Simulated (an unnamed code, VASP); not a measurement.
# P: VASP beside the unnamed code

One calculation is typed for both programs; each brings its own data sets and cutoff. How far apart do they land? The cell comes out of the VASP series on this material, whose earlier steps may have relaxed, scaled or displaced it; both programs get it as it stands.

Calculated with the unnamed code; plane waves, with VASP 6.6.1 beside it; relaxation of cell and atoms at r2SCAN with rVV10 and band structure at HSE06.

## Step 1: The starting structure

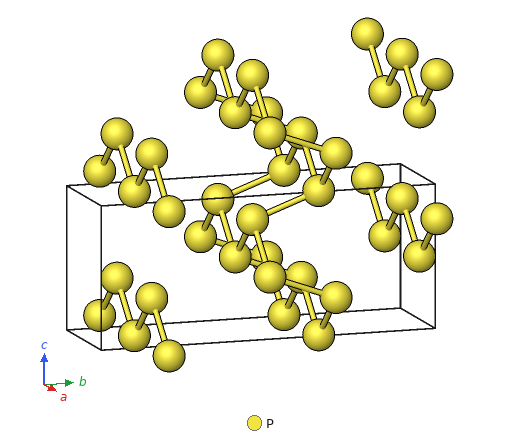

The starting structure, seen slightly off an axis (phosphorus yellow). 2×1×2 cells are drawn. This picture shows the conventional cell, with its axes. Some periodic images of atoms are drawn too.

## Step 2: VASP: relaxation of cell and atoms, r2SCAN with rVV10

The relaxed volume is the usual yardstick between codes: its relative difference is about their pressure difference at one cell divided by the bulk modulus.

Lines of VASP's logs that name or quote its potential files are left out.

Input file INCAR:

```
SYSTEM = P
PREC = Accurate
ENCUT = 400
EDIFF = 1E-06
NELM = 100
ISMEAR = 0
SIGMA = 0.05
LREAL = .FALSE.
ALGO = Normal
METAGGA = R2SCAN
LUSE_VDW = .TRUE.
IVDW_NL = 2
BPARAM = 11.95
CPARAM = 0.0093
LASPH = .TRUE.
NBANDS = 16
LORBIT = 11
LWAVE = .FALSE.
LCHARG = .FALSE.
KPAR = 4
IBRION = 2
NSW = 60
ISIF = 3
EDIFFG = -0.01
```

Input file POSCAR:

```
P
1.0
    1.6519655040     -5.3287980838      0.0000000000
    1.6519655040      5.3287980838      0.0000000000
    0.0000000000      0.0000000000      4.4524799763
P
4
Direct
    0.9010063699      0.0989936301      0.0855836695
    0.5989936301      0.4010063699      0.5855836695
    0.0989936301      0.9010063699      0.9144163305
    0.4010063699      0.5989936301      0.4144163305
```

Input file KPOINTS:

```
Automatic mesh
0
Gamma
6 6 5
0 0 0
```

Potentials, in the order of the species: P (PBE family, release 64).

The run is started by

```bash
$ mpirun -np 4 vasp_std
```

Numbers of over 12 decimals in the logs are rounded to 6 here.

The program printed:

```text
[banner, memory and clock lines left out]
running    4 mpi-ranks, on    1 nodes
 distrk:  each k-point on    1 cores,    4 groups
 distr:  one band on    1 cores,    1 groups

 POSCAR found type information on POSCAR P
 POSCAR found :  1 types and       4 ions
|                                                                             |
|               ----> ADVICE to this user running VASP <----                  |
|                                                                             |
|     You have switched on vdW-DFT.                                           |
|     This routine was written and supplied by Jiri Klimes. We recommend      |
|     that you carefully read and cite the following publications:            |
|       J. Klimes, D.R. Bowler, A. Michelides                                 |
|          J. Phys.: Cond Matt. 22 022201 (2010)                              |
|       J. Klimes, D.R. Bowler, A. Michelides                                 |
|          Phys. Rev. B. 83, 195131 (2011)                                    |
|     and references therein.                                                 |
|                                                                             |

|                                                                             |
|               ----> ADVICE to this user running VASP <----                  |
|                                                                             |
|     You enforced a specific xc type in the INCAR file but a different       |
|     [... a line on the potential file left out ...]
|     I HOPE YOU KNOW WHAT YOU ARE DOING!                                     |
|                                                                             |

 LDA part: xc-table for (None), standard interpolation
 POSCAR, INCAR and KPOINTS ok, starting setup
 FFT: planning ... GRIDC
 FFT: planning ... GRID_SOFT
 FFT: planning ... GRID
 WAVECAR not read
 entering main loop
       N       E                     dE             d eps       ncg     rms          rms(c)
Total rVV10 correction in eV:      0.2809215    23.2262588
Total rVV10 correction in eV:      0.2809215    23.2262588
Total rVV10 correction in eV:      0.2809215    23.2262588
Total rVV10 correction in eV:      0.2809215    23.2262588
DAV:   1     0.350082084825E+02    0.35008E+02   -0.74236E+03  1248   0.885E+02
DAV:   2    -0.363565361686E+02   -0.71365E+02   -0.69207E+02  1680   0.152E+02
DAV:   3    -0.393791307830E+02   -0.30226E+01   -0.30116E+01  1720   0.338E+01
DAV:   4    -0.394076184794E+02   -0.28488E-01   -0.28484E-01  1568   0.394E+00
DAV:   5    -0.394081788600E+02   -0.56038E-03   -0.56036E-03  1720   0.503E-01    0.115E+01
Total rVV10 correction in eV:      0.2906275    23.2262589
Total rVV10 correction in eV:      0.2906275    23.2262589
Total rVV10 correction in eV:      0.2906275    23.2262589
Total rVV10 correction in eV:      0.2906275    23.2262589
DAV:   6    -0.355592292709E+02    0.38489E+01   -0.48184E-01  1328   0.501E+00    0.766E+00
Total rVV10 correction in eV:      0.3209781    23.2262589
Total rVV10 correction in eV:      0.3209781    23.2262589
Total rVV10 correction in eV:      0.3209781    23.2262589
Total rVV10 correction in eV:      0.3209781    23.2262589
DAV:   7    -0.355807482688E+02   -0.21519E-01   -0.16760E-01  1544   0.269E+00    0.995E-01
Total rVV10 correction in eV:      0.3163961    23.2262589
Total rVV10 correction in eV:      0.3163961    23.2262589
Total rVV10 correction in eV:      0.3163961    23.2262589
Total rVV10 correction in eV:      0.3163961    23.2262589
DAV:   8    -0.355768166804E+02    0.39316E-02   -0.12139E-02  1456   0.707E-01    0.263E-01
Total rVV10 correction in eV:      0.3170499    23.2262589
Total rVV10 correction in eV:      0.3170499    23.2262589
Total rVV10 correction in eV:      0.3170499    23.2262589
Total rVV10 correction in eV:      0.3170499    23.2262589
DAV:   9    -0.355769939278E+02   -0.17725E-03   -0.11408E-03  1664   0.210E-01    0.921E-02
Total rVV10 correction in eV:      0.3171029    23.2262589
Total rVV10 correction in eV:      0.3171029    23.2262589
Total rVV10 correction in eV:      0.3171029    23.2262589
Total rVV10 correction in eV:      0.3171029    23.2262589
DAV:  10    -0.355770401037E+02   -0.46176E-04   -0.87557E-05  1544   0.650E-02    0.439E-02
Total rVV10 correction in eV:      0.3174665    23.2262589
Total rVV10 correction in eV:      0.3174665    23.2262589
Total rVV10 correction in eV:      0.3174665    23.2262589
Total rVV10 correction in eV:      0.3174665    23.2262589
DAV:  11    -0.355770546878E+02   -0.14584E-04   -0.27940E-05  1480   0.461E-02    0.112E-02
Total rVV10 correction in eV:      0.3174774    23.2262589
Total rVV10 correction in eV:      0.3174774    23.2262589
Total rVV10 correction in eV:      0.3174774    23.2262589
Total rVV10 correction in eV:      0.3174774    23.2262589
DAV:  12    -0.355770561438E+02   -0.14561E-05   -0.87466E-07  1288   0.662E-03    0.352E-03
Total rVV10 correction in eV:      0.3174898    23.2262589
Total rVV10 correction in eV:      0.3174898    23.2262589
Total rVV10 correction in eV:      0.3174898    23.2262589
Total rVV10 correction in eV:      0.3174898    23.2262589
DAV:  13    -0.355770569549E+02   -0.81103E-06   -0.26685E-07   832   0.358E-03
Total rVV10 correction in eV:      0.3174884    23.2262589
Total rVV10 correction in eV:      0.3174884    23.2262589
Total rVV10 correction in eV:      0.3174884    23.2262589
Total rVV10 correction in eV:      0.3174884    23.2262589
Total rVV10 correction in eV:      0.3174892    23.2262589
Total rVV10 correction in eV:      0.3174892    23.2262589
Total rVV10 correction in eV:      0.3174892    23.2262589
Total rVV10 correction in eV:      0.3174892    23.2262589
   1 F= -.35577057E+02 E0= -.35576902E+02  d E =-.355771E+02
 curvature:   0.00 expect dE= 0.000E+00 dE for cont linesearch  0.000E+00
 trial: gam= 0.00000 g(F)=  0.166E-04 g(S)=  0.151E-05 ort = 0.000E+00 (trialstep = 0.100E+01)
 search vector abs. value=  0.181E-04
 reached required accuracy - stopping structural energy minimisation
```

OUTCAR, selected parts (step 2):

```text
ion  position               nearest neighbor table
   1  0.901  0.099  0.086-   4 2.21   4 2.21   3 2.24
   2  0.599  0.401  0.586-   3 2.21   3 2.21   4 2.24
   3  0.099  0.901  0.914-   2 2.21   2 2.21   1 2.24
   4  0.401  0.599  0.414-   1 2.21   1 2.21   2 2.24

  LATTYP: Found a base centered orthorhombic cell.
 ALAT       =     3.3039310080
 B/A-ratio  =     3.2257320573
 C/A-ratio  =     1.3476310388

 Subroutine GETGRP returns: Found  8 space group operations
 (whereof  4 operations were pure point group operations)

The static configuration has the point symmetry C_2h.
 The point group associated with its full space group is D_2h.

 Found     39 irreducible k-points:

   k-points           NKPTS =     39   k-points in BZ     NKDIM =     39   number of bands    NBANDS=     16

   dimension x,y,z NGX =    36 NGY =   36 NGZ =   30
   dimension x,y,z NGXF=    72 NGYF=   72 NGZF=   60

   ENCUT  =  400.0 eV  29.40 Ry    5.42 a.u.   9.10  9.10  7.26*2*pi/ulx,y,z

   NELECT =      20.0000    total number of electrons

 k-points in reciprocal lattice and weights: Automatic mesh
   0.00000000  0.00000000  0.00000000       0.006
   0.16666667 -0.00000000  0.00000000       0.022
   0.33333333 -0.00000000  0.00000000       0.022
   0.50000000 -0.00000000  0.00000000       0.011
   0.16666667  0.16666667  0.00000000       0.011
   0.33333333  0.16666667  0.00000000       0.022
   0.50000000  0.16666667  0.00000000       0.022
  -0.33333333  0.16666667  0.00000000       0.022
  -0.16666667  0.16666667  0.00000000       0.011
[...]
-0.33333333  0.33333333  0.40000000       0.022
   0.50000000  0.50000000  0.40000000       0.011

 average (electrostatic) potential at core
       1 -86.3311       2 -86.3311       3 -86.3311       4 -86.3311

 E-fermi :   6.4033

 k-point     1 :       0.0000    0.0000    0.0000
  band No.  band energies     occupation
    ...
      6       1.3253      2.00000
      7       1.8650      2.00000
      8       3.2612      2.00000
      9       3.4236      2.00000
     10       4.8571      2.00000
     11       6.9707      0.00000
     12       7.4923      0.00000
     13       8.3402      0.00000
     14       9.3596      0.00000
     15      11.9527      0.00000
    ...

 k-point     2 :       0.1667   -0.0000    0.0000
  band No.  band energies     occupation
    ...
      6       0.5872      2.00000
      7       1.3826      2.00000
      8       2.6622      2.00000
      9       3.4011      2.00000
     10       5.0208      2.00000
     11       7.3125      0.00000
     12       8.0695      0.00000
     13       9.7806      0.00000
     14      10.0827      0.00000
     15      10.3763      0.00000
    ...

 k-point     3 :       0.3333   -0.0000    0.0000
  band No.  band energies     occupation
    ...
      6       0.1321      2.00000
      7       2.0352      2.00000
      8       2.7546      2.00000
      9       3.4282      2.00000
     10       4.5515      2.00000
     11       6.7175      0.00000
     12       7.9978      0.00000
     13       8.2551      0.00000
     14       8.5936      0.00000
     15       9.5324      0.00000
    ...

  Total       -0.0106305     -0.0020204     -0.0028408      0.0000000      0.0000000      0.0000000
  in kB       -0.2172720     -0.0412947     -0.0580623      0.0000000      0.0000000      0.0000000
  external PRESSURE =      -0.1055430 kB  Pullay stress =       0.0000000 kB

  energy-cutoff  :      400.00
  volume of cell :       78.39
      direct lattice vectors                 reciprocal lattice vectors
     1.651965504 -5.328798084  0.000000000     0.302669758 -0.093829789  0.000000000
     1.651965504  5.328798084  0.000000000     0.302669758  0.093829789  0.000000000
     0.000000000  0.000000000  4.452479976     0.000000000  0.000000000  0.224593935

 POSITION                                       TOTAL-FORCE (eV/Angst)
 -----------------------------------------------------------------------------------
      1.65197     -4.27376      0.38106         0.000000     -0.006644     -0.006470
      1.65197     -1.05503      2.60730         0.000000      0.006644     -0.006470
      1.65197      4.27376      4.07142         0.000000      0.006644      0.006470
      1.65197      1.05503      1.84518         0.000000     -0.006644      0.006470
 -----------------------------------------------------------------------------------
    total drift:                               -0.000000     -0.000000     -0.000000

  FREE ENERGIE OF THE ION-ELECTRON SYSTEM (eV)
  ---------------------------------------------------
  free  energy   TOTEN  =       -35.5770569549 eV

  energy  without entropy=      -35.5767462662  energy(sigma->0) =      -35.57690161

 reached required accuracy - stopping structural energy minimisation

 total charge
# of ion       s       p       d       tot
------------------------------------------
    1        1.069   1.397   0.000   2.467
    2        1.069   1.397   0.000   2.467
    3        1.069   1.397   0.000   2.467
    4        1.069   1.397   0.000   2.467
--------------------------------------------------
tot          4.277   5.590   0.000   9.867

[... 3 further parts left out ...]
```

## Step 3: unnamed code: relaxation of cell and atoms, r2SCAN with rVV10

The unnamed code runs on its default PAW (the set named soft_2) files.

The same cell, functional, mesh and smearing now go to the unnamed code, which takes its cutoff from its data sets.

Input file input.yaml:

```yaml
crystal:
  lattice:
    - [1.651965504, -5.3287980838, 0.0]
    - [1.651965504, 5.3287980838, 0.0]
    - [0.0, 0.0, 4.4524799763]
  atoms:
    - { symbol: P, position: [0.9010063699, 0.0989936301, 0.0855836695] }
    - { symbol: P, position: [0.5989936301, 0.4010063699, 0.5855836695] }
    - { symbol: P, position: [0.0989936301, 0.9010063699, 0.9144163305] }
    - { symbol: P, position: [0.4010063699, 0.5989936301, 0.4144163305] }
hamiltonian:
  xc: r2scan
  pseudopotentials: { kind: paw }
  dispersion: rvv10
kpoints:
  mp_grid: { grid: [6, 6, 5] }
scf:
  occupations: { method: gaussian, width: 0.05 }
relax:
  f_tol: 0.01
  max_steps: 60
  cell: { stress_tol: 0.05 }
output:
  forces: true
  stress: true
  write_density: true
  write_potential: true
  elf: true
  volumetric_format: npy
```

The run is started by

```bash
$ dft run input.yaml --threads 4 --pin off --max-ram 9216MiB --backend cpu --events-out ev --progress --plain --runs-dir out
```

The program printed:

```text
Engine: dft, aarch64-unknown-linux-gnu
Pseudopotentials: kind: paw
Pseudopotential: P, paw, valence charge 5, recommended cutoff 500 eV (meta_gga), P.paw
Functional definition: r2SCAN+rVV10
  parameter k0 = 0.174
  parameter k1 = 0.065
  parameter a1 = 4.9479
  exchange = r2scan_x(k0 = k0, k1 = k1, a1 = a1)
  correlation = r2scan_c + rvv10(11.95, 0.0093)
Crystal: 4 atoms, lattice volume = 78.390 Å³
Basis set: ecut = 500 eV, 1965 PW (Γ), exchange–correlation on 192×192×160 points (64 copies of the dense FFT grid, shifted against one another)
Bands: 14, of which v1, the nominal top of the filled ones, is band 10 counted from 1 (9 counted from 0)
Symmetry: 8 space group operations
Space group: Cmce (ITA 64), of the structure as read, at distance tolerance 4.3e-5 Å
k-points: 39 of 180
Non-local potential: P, projectors of the file, l = 0: 2, l = 1: 2, l = 2: 2
PAW form: soft (Blöchl's): semilocal exchange-correlation on the pseudo side does not see the compensation charge
rVV10 density: all electrons in the spheres
PAW frozen core: P, regenerated for the run's functional (the file was generated under x = pbe(κ = 0.804, μ = 0.219515), c = pbe(β = 0.066725))
PAW one-centre angular grid: P, 302 points (default); XC on 160 Gauss nodes
Initial density: superposition of atomic densities (neutral atoms: chi_scale 0, normalization atom), corrected by the library's trained network
Initial wavefunctions: pseudopotential atomic-orbital guess
Functional: x = r2scan, c = r2scan + rvv10(b = 11.95, C = 0.0093); τ floored in thin density (d = 2e-4 eV/Å³)
SCF iter   1: F=—  HF=-3034.627916 eV  |F-HF|=—  |Δ(HF+E_count)|=         —  Δρ=4.69e-3  dr2=2.19e-2  dr2_τ=3.32e-2  ethr=1.77e-3  ⟨swp⟩=7.6  Hψ=4096  notcnv=0
preconditioner: auto → Kerker (q_TF=auto, 2.173 Å⁻¹)  [metal: Δε(μ)=0.040 eV  Ē_g=9.512 eV  σ=0.050 eV  W_gap=0.43  n_scr=12 (ndim 8)  ℏωp=18.8 eV  f_vac=0.000  D(μ)=0.21/eV (n_scr^D=0)]
SCF iter   2: F=—  HF=-3034.659978 eV  |F-HF|=—  |Δ(HF+E_count)|=   3.21e-2  Δρ=2.96e-3  dr2=8.31e-3  dr2_τ=1.48e-4  ethr=1.09e-4  ⟨swp⟩=2.8  Hψ=1441  notcnv=0
SCF iter   3: F=—  HF=-3034.658329 eV  |F-HF|=—  |Δ(HF+E_count)|=   1.65e-3  Δρ=3.77e-4  dr2=3.56e-4  dr2_τ=4.75e-5  ethr=4.15e-5  ⟨swp⟩=2.6  Hψ=892  notcnv=0
SCF iter   4: F=—  HF=-3034.658285 eV  |F-HF|=—  |Δ(HF+E_count)|=   4.38e-5  Δρ=2.31e-4  dr2=1.18e-4  dr2_τ=2.66e-6  ethr=1.78e-6  ⟨swp⟩=2.4  Hψ=800  notcnv=0
SCF iter   5: F=—  HF=-3034.658278 eV  |F-HF|=—  |Δ(HF+E_count)|=   7.36e-6  Δρ=6.07e-5  dr2=2.45e-6  dr2_τ=2.84e-7  ethr=5.89e-7  ⟨swp⟩=2.0  Hψ=813  notcnv=0
SCF iter   6: F=—  HF=-3034.658283 eV  |F-HF|=—  |Δ(HF+E_count)|=   5.62e-6  Δρ=1.43e-5  dr2=9.80e-8  dr2_τ=1.43e-8  ethr=5.00e-10  ⟨swp⟩=9.9  Hψ=4647  notcnv=0
SCF iter   7: F=-3034.658283 eV  HF=-3034.658283 eV  |F-HF|=4.38e-9  |Δ(HF+E_count)|=   4.61e-8  Δρ=4.09e-6  dr2=1.06e-8  dr2_τ=4.38e-10  ethr=4.90e-10  ⟨swp⟩=9.7  Hψ=4495  notcnv=0
SCF 1 converged in 7 iterations: F = -3034.658283 eV  dr2 = 1.06e-8
  greatest PAW one-centre occupation: 0.805 electrons in one spin orbital (limit 2), on the P atom at site 3 (counted from 0), in its partial waves of l = 0
relax step   1: F+E_penalty+E_count = -3034.65828318 eV  Δ(F+E_penalty+E_count) = +0.000e0 eV  max|allowed force component| = 8.068e-2 eV/Å  Δτ_max = 0.0000 Å  P = +0.569 GPa  Ω = 78.390 Å³  (7 SCF iters, dr2 threshold 1.00e-7 eV, accepted)
[...]
relax step   2: F+E_penalty+E_count = -3034.65926698 eV  Δ(F+E_penalty+E_count) = -9.838e-4 eV  max|allowed force component| = 2.705e-2 eV/Å  Δτ_max = 0.0022 Å  P = +0.253 GPa  Ω = 78.633 Å³  energy of the carried Pulay correction = -2.585e-5 eV  (3 SCF iters, dr2 threshold 4.00e-7 eV, accepted)
[...]
relax step   3: F+E_penalty+E_count = -3034.65949233 eV  Δ(F+E_penalty+E_count) = -2.254e-4 eV  max|allowed force component| = 1.133e-2 eV/Å  Δτ_max = 0.0023 Å  P = -0.079 GPa  Ω = 78.759 Å³  energy of the carried Pulay correction = -3.921e-5 eV  (3 SCF iters, dr2 threshold 3.59e-7 eV, accepted)
[...]
relax step   4: F+E_penalty+E_count = -3034.65955188 eV  Δ(F+E_penalty+E_count) = -5.955e-5 eV  max|allowed force component| = 2.591e-3 eV/Å  Δτ_max = 0.0011 Å  P = -0.016 GPa  Ω = 78.647 Å³  energy of the carried Pulay correction = -2.731e-5 eV  (3 SCF iters, dr2 threshold 4.60e-8 eV, accepted)
[...]
relax step   5: F+E_penalty+E_count = -3034.65957985 eV  Δ(F+E_penalty+E_count) = -2.797e-5 eV  max|allowed force component| = 2.553e-3 eV/Å  Δτ_max = 0.0000 Å  P = -0.016 GPa  Ω = 78.647 Å³  stress off target by 4.14e-2 GPa  SCF on the basis re-selected at this cell (its energy is not comparable with the rows above)  (5 SCF iters)
basis re-selected at this cell: Δ(F+E_penalty+E_count) = -2.797e-5 eV, ΔP = +0.000 GPa vs the last step (what re-selecting the basis moved, of the pressure what is left beyond the Pulay correction that the steps carried, after the strain that the cell walked since its last selection, with what the two solves' SCF thresholds leave and, on support functions, any second-order correction that the steps lacked; it is no m [...]
SCF converged after 5 iterations
Free energy (F): -3034.659580 eV
Harris-Foulkes:  -3034.659580 eV  (|F-HF|=2.73e-12)
Internal energy: -3034.659303 eV  (E = F + TS)
E sigma→0 (E₀):  -3034.659441 eV
Entropy (-TS):   -0.000277 eV (-0.069 meV/atom)
Fermi energy:    7.371601 eV
--- Per-component energies (eV) ---
  E_band       = 1.563775
  E_kinetic    = 279.540249
  E_local      = -300.404422  (includes V_loc(G=0)·N_el)
  E_nonlocal   = 133.085524
  E_hartree    = 84.139895
  E_xc         = -230.823141
  E_vxc        = -259.601734  (∫ρ·V_xc dr)
  E_paw        = -2303.019168  (= ΣΔE_a)
  E_vpaw       = -31.333601  (= ΣTr[D̂ρ^β])
  E_aug_tail   = 0.000002  (compensation charges beyond the density's cutoff)
  E_vtau       = 11.998000  (kinetic-family band-sum trace: ∫τ·v_τ [+ j·A + Jᵃ·Aᵃ] dr)
  E_ewald      = -696.814874
  E_core_change = -0.363369  (= ΣΔE_core)
  E_smearing   = -0.000277  (= −TS)
  E_closure    = -0.000000  (closes the sum)
  Σ components = -3034.659580   (vs F -3034.659580, Δ=0.00e0)
--- Forces (eV/Å), atoms counted from 1 ---
  atom   1  P     -0.00000000    -0.00255301     0.00240806
  atom   2  P      0.00000000     0.00255301     0.00240806
  atom   3  P      0.00000000     0.00255301    -0.00240806
  atom   4  P     -0.00000000    -0.00255301    -0.00240806
  max |Σ_I F_I| component: 8.67e-19 eV/Å
--- Stress (GPa, compression-positive) ---
        0.015035      -0.000000       0.000000
       -0.000000      -0.020791      -0.000000
        0.000000      -0.000000      -0.041351
  P = ⅓ Tr σ = -0.0157 GPa (-0.157 kbar)
--- Band table (eV; the first three rows and the last of 39) ---
  k-point 0: bands = [... 6 lower, 2.8983, 4.2635, 4.4606, 5.8572, 7.9473, 8.4693, 9.2991, 10.3188]
  k-point 1: bands = [... 6 lower, 3.0635, 4.3639, 4.6580, 5.5280, 8.5672, 8.9972, 9.4109, 10.0093]
  k-point 2: bands = [... 6 lower, 3.5013, 4.0209, 4.8265, 6.2629, 8.6778, 8.9390, 9.8828, 10.5436]
  k-point 38: bands = [... 6 lower, 4.0444, 4.2202, 5.1646, 6.1260, 8.5547, 8.8452, 9.6700, 10.1392]
--- Relaxed structure (4 steps of the walk, 4 accepted, 1 SCFs on fresh bases) ---
  F+E_penalty+E_count = -3034.65957985 eV   max|allowed force component| = 2.553e-3 eV/Å   (the final SCF, on the basis selected at the relaxed cell)
  cell:  # Å, volume = 78.6466 Å³
    - [1.654631, -5.339493, 0.0]
    - [1.654631, 5.339493, 0.0]
    - [0.0, 0.0, 4.450913]
  atoms:
    - { symbol: P, position: [0.900778, 0.099222, 0.084677] }
    - { symbol: P, position: [0.599222, 0.400778, 0.584677] }
    - { symbol: P, position: [0.099222, 0.900778, 0.915323] }
    - { symbol: P, position: [0.400778, 0.599222, 0.415323] }
```

Elapsed: 20 s, on 4 threads of Arm Neoverse V1, shared host; peak memory 0.84 GiB.

(Part 1 of 2 ends here.)

[Lines on the potential files, build, host, timing and source positions are cut from VASP's logs without a mark.]

[Logs are printed without paths, hosts, clocks, repeated set-up lines and the standing remarks that a program may print on its own settings, such as how far it seeks lower states.]

[Hosts, paths, dates, database ids (printed as entryN), source tags and the programs' standing remarks are cut or masked in the printed files.]
